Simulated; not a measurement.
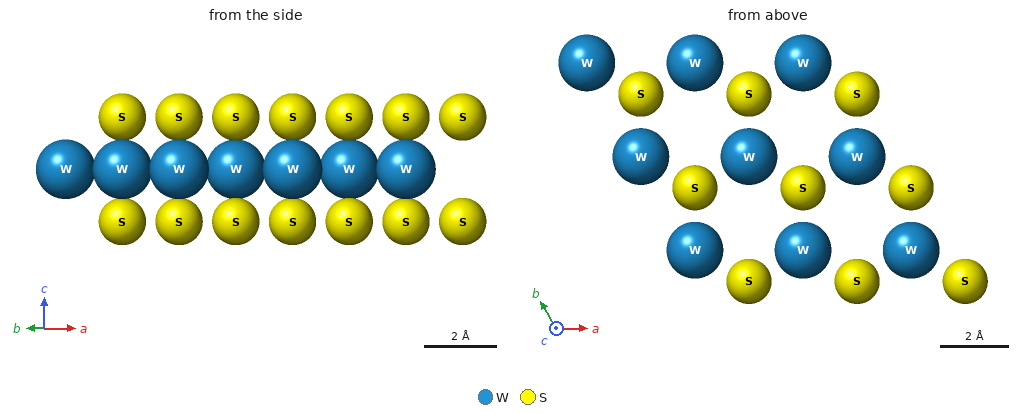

A spheres-only picture of a periodic sheet, seen from the side and from above. The surface normal points up in side views; the vacuum is left out. 3×3 cells are drawn in the plane, with atoms at the edges repeated.

The cell holds 1 W, 2 S.

**Name the terminations.**

The top face ends in S, the bottom face in S. The two faces are alike.

**How thick is it?**

About 2.9 Å from the lowest to the highest atom.

**Give the sequence of planes from the top.**

Three planes: S / W / S.

The structure was taken from a structure listed in the Materials Project. The cell was then strained or its atoms displaced on purpose. A calculation with the program used it as input.

At this level of theory the run's own cell isn't at rest (compressed, at 4 GPa and forces up to 2.2 eV/Å), so its distances can differ from those at equilibrium, the more so the softer the solid.

Run time: the r2SCAN single point behind this (3 atoms in its input) needed 15 s of wall time on one thread of Arm Neoverse V2, with a peak memory of 0.61 GiB. The host was shared, so the time is rough. The program was a development build.
